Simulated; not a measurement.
Single-point calculation, with input and output: TiAl3

System: TiAl3 (P4/mmm, 4 atoms in the cell).
Method: DFT, PBEsol, plane waves, PAW, no spin polarisation.

The structure derives from a Materials Project entry. Some settings of this run were made unusual or wrong on purpose. Figures and captions count atoms from 1; the log counts them from 0 in places.

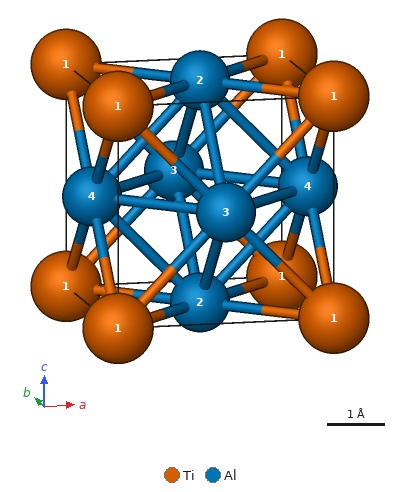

*The structure as given in the input (ball-and-stick view of the cell of the calculation, seen slightly off an axis; atoms are numbered from 1 in the order of the input).*

Near neighbours in the crystal (not all of them lie inside the picture): Ti has 12 Al at 2.79 to 2.82 Å; Al has 8 Al at 2.79 to 2.82 Å and 4 Ti at 2.79 to 2.82 Å.

### Input
```yaml
crystal:
  lattice:
    - [3.9483448104, 0.0, 0.0]
    - [0.0, 3.9483448104, 0.0]
    - [0.0, 0.0, 4.0273117066]
  atoms:
    - { symbol: Ti, position: [0.0, 0.0, 0.0] }
    - { symbol: Al, position: [0.5, 0.5, 0.0] }
    - { symbol: Al, position: [0.5, 0.0, 0.5] }
    - { symbol: Al, position: [0.0, 0.5, 0.5] }
basis:
  ecutwfc: 420
kpoints:
  mp_grid: { grid: [14, 14, 14] }
hamiltonian:
  xc: pbesol
scf:
  occupations: { method: methfessel_paxton, width: 1.0 }
  max_iter: 75
output:
  forces: true
  eigenvalues: true
  stress: true
```

Run on 1 thread of AMD EPYC (Zen 5), 32 GiB of memory available, shared host.

Launch command:
```bash
dft run input.yaml --threads 1 --pin off --max-ram 2560MiB --backend cpu --events-out ev --progress --plain --runs-dir out
```

### What the program printed
```
band count auto-derived: 17 (N_el = 21.0; filled up to band 11; 15 by the electrons, moments and atoms)
Engine: dft, x86_64-unknown-linux-gnu
Pseudopotentials: kind: paw
Pseudopotential: Ti, paw, valence charge 12, recommended cutoff 420 eV (normal), Ti.paw
Pseudopotential: Al, paw, valence charge 3, recommended cutoff 420 eV (normal), Al.paw
Functional definition: PBEsol
  exchange = pbesol_x
  correlation = pbesol_c
Crystal: 4 atoms, lattice volume = 62.783 Å³
Basis set: ecut = 420 eV, 1221 PW (Γ), exchange–correlation on 54×54×54 points (8 copies of the dense FFT grid, shifted against one another)
Bands: 17, of which v1, the nominal top of the filled ones, is band 11 counted from 1 (10 counted from 0)
Symmetry: 16 space group operations
Space group: P4/mmm (ITA 123), of the structure as read, at distance tolerance 4.0e-5 Å
k-points: 288 of 2744
Non-local potential: Ti, projectors of the file, l = 0: 3, l = 1: 2, l = 2: 3, l = 3: 1
Non-local potential: Al, projectors of the file, l = 0: 2, l = 1: 2, l = 2: 1
PAW form: soft (Blöchl's): semilocal exchange-correlation on the pseudo side does not see the compensation charge
PAW frozen core: Ti, regenerated for the run's functional, and the local potential with it (the file was generated under x = pbe(κ = 0.804, μ = 0.2195149727645171), c = pbe(β = 0.06672455060314922))
PAW frozen core: Al, regenerated for the run's functional, and the local potential with it (the file was generated under x = pbe(κ = 0.804, μ = 0.2195149727645171), c = pbe(β = 0.06672455060314922))
PAW one-centre angular grid: Ti, 590 points (default); XC on 64 Gauss nodes
PAW one-centre angular grid: Al, 110 points (default); XC on 64 Gauss nodes
Initial density: superposition of atomic densities (neutral atoms: chi_scale 0, normalization atom), corrected by the library's trained network
Initial wavefunctions: pseudopotential atomic-orbital guess
Functional: x = pbesol(κ = 0.804, μ = 0.12345679012345678), c = pbesol(β = 0.046)
SCF iter   1: F=—  HF=-4049.014594 eV  |F-HF|=—  |Δ(HF+E_count)|=         —  Δρ=3.26e-3  dr2=6.55e-3  ethr=1.77e-3  ⟨swp⟩=5.2  Hψ=26346  notcnv=0
preconditioner: auto → Kerker (q_TF=auto, 2.273 Å⁻¹)  [metal: Δε(μ)=0.006 eV  Ē_g=6.228 eV  σ=1.000 eV  W_gap=0.01  n_scr=18 (ndim 8)  ℏωp=16.9 eV  f_vac=0.000  D(μ)=2.24/eV (n_scr^D=18)]
SCF iter   2: F=—  HF=-4049.012886 eV  |F-HF|=—  |Δ(HF+E_count)|=   1.71e-3  S|Δr|=    0.00e0  Δρ=1.79e-3  dr2=2.33e-3  ethr=3.12e-5  ⟨swp⟩=1.0  Hψ=7212  notcnv=0
SCF iter   3: F=—  HF=-4049.012221 eV  |F-HF|=—  |Δ(HF+E_count)|=   6.65e-4  S|Δr|=    0.00e0  Δρ=3.08e-4  dr2=1.34e-4  ethr=1.11e-5  ⟨swp⟩=2.5  Hψ=8433  notcnv=0
SCF iter   4: F=—  HF=-4049.012198 eV  |F-HF|=—  |Δ(HF+E_count)|=   2.30e-5  S|Δr|=    0.00e0  Δρ=4.26e-5  dr2=1.05e-6  ethr=6.38e-7  ⟨swp⟩=1.9  Hψ=5890  notcnv=0
SCF iter   5: F=—  HF=-4049.012306 eV  |F-HF|=—  |Δ(HF+E_count)|=   1.08e-4  S|Δr|=    0.00e0  Δρ=1.31e-5  dr2=1.04e-7  ethr=4.76e-10  ⟨swp⟩=5.7  Hψ=23085  notcnv=0
SCF iter   6: F=-4049.012306 eV  HF=-4049.012306 eV  |F-HF|=1.03e-8  |Δ(HF+E_count)|=   3.04e-8  S|Δr|=    0.00e0  Δρ=3.48e-6  dr2=1.22e-8  ethr=4.76e-10  ⟨swp⟩=3.1  Hψ=12839  notcnv=0
SCF 1 converged in 6 iterations: F = -4049.012306 eV  dr2 = 1.22e-8
  greatest PAW one-centre occupation: 0.999 electrons in one spin orbital (limit 2), on the Ti atom at site 0 (counted from 0), in its partial waves of l = 0
SCF converged after 6 iterations
Stability not checked: this state was not tested for a lower state beside it, because cold or Methfessel-Paxton smearing, or corrected tetrahedra, fill the levels in a way that the test cannot read (fill_not_monotonic; see scf.lower_state_search)
Free energy (F): -4049.012306 eV
Harris-Foulkes:  -4049.012306 eV  (|F-HF|=1.03e-8)
Internal energy: -4049.070806 eV  (E = F + TS)
E sigma→0 (E₀):  -4049.026931 eV
Entropy (-TS):   0.058500 eV (14.625 meV/atom)
Fermi energy:    10.164505 eV
Step filling:    the computed levels leave a gap of 0.0008 eV = 0.0 smearing widths at the electron count; against every level under it full and every level over it empty, smearing changes F+E_penalty+E_count by +23.777 meV and its σ→0 estimate by +9.152 meV
--- Per-component energies (eV) ---
  E_band       = -150.243320
  E_kinetic    = 344.645527
  E_local      = -1192.471834  (includes V_loc(G=0)·N_el)
  E_nonlocal   = 41.834076
  E_hartree    = 524.815388
  E_xc         = -216.383405
  E_vxc        = -210.913240  (∫ρ·V_xc dr)
  E_paw        = -2387.949488  (= ΣΔE_a)
  E_vpaw       = -182.973128  (= ΣTr[D̂ρ^β])
  E_aug_tail   = 0.000108  (compensation charges beyond the density's cutoff)
  E_ewald      = -1163.757980
  E_core_change = 0.196801  (= ΣΔE_core)
  E_smearing   = 0.058500  (= −TS)
  E_closure    = 0.000000  (closes the sum)
  Σ components = -4049.012306   (vs F -4049.012306, Δ=0.00e0)
--- Forces (eV/Å), atoms counted from 1 ---
  atom   1  Ti     0.00000000     0.00000000     0.00000000
  atom   2  Al     0.00000000     0.00000000     0.00000000
  atom   3  Al     0.00000000     0.00000000     0.00000000
  atom   4  Al     0.00000000     0.00000000     0.00000000
  max |Σ_I F_I| component: 2.67e-30 eV/Å
--- Stress (GPa, compression-positive) ---
       -1.528062       0.000000       0.000000
        0.000000      -1.528062       0.000000
        0.000000       0.000000      -3.685235
  P = ⅓ Tr σ = -2.2471 GPa (-22.471 kbar)
--- Band table (eV; the first three rows and the last of 288) ---
  k-point 0: bands = ["-46.5215", "-22.9343", "-22.9261", "-22.9261", "-0.5111", "7.0477", "7.2303", "7.8791", "8.1736", "8.1736", "10.3569", "10.3569", "10.4021", "10.9222", "14.1814", "14.2416", "15.8044"]
  k-point 1: bands = ["-46.5215", "-22.9351", "-22.9261", "-22.9261", "-0.4632", "6.5802", "7.2621", "8.1682", "8.1682", "8.1928", "10.3736", "10.3736", "10.4122", "11.1331", "14.0623", "14.2346", "15.7909"]
  k-point 2: bands = ["-46.5214", "-22.9374", "-22.9259", "-22.9259", "-0.3203", "5.7774", "7.3550", "8.1521", "8.1521", "8.6197", "10.4262", "10.4262", "10.4409", "11.6320", "13.6209", "14.4297", "15.4628"]
  k-point 287: bands = ["-46.5194", "-22.9461", "-22.9421", "-22.9421", "5.0840", "5.1046", "5.1046", "5.2976", "6.6933", "6.7724", "6.7724", "10.3633", "11.3562", "11.4381", "12.9353", "12.9353", "12.9891"]
```

### What the run reported

| quantity | value |
| --- | --- |
| outcome | converged |
| space group (tolerance 0.01 Å) | P4/mmm (123) |
| electrons treated | 21 |
| free energy | −4049.0123 eV |
| Fermi energy | 10.165 eV |
| gap on the k-point mesh | none (metallic) |
| pressure | −2.25 GPa |
| largest force (length of the vector) | under 0.001 eV/Å |
| wall time | 5.2 s |
| peak memory | 0.56 GiB |

### Diagnosis

The input was spoiled on purpose: a smearing of electronvolts (`scf.occupations`). So wide a smearing fills empty bands and washes out gaps and moments. The run converged all the same; its numbers are those of the faulty input and shouldn't be used.
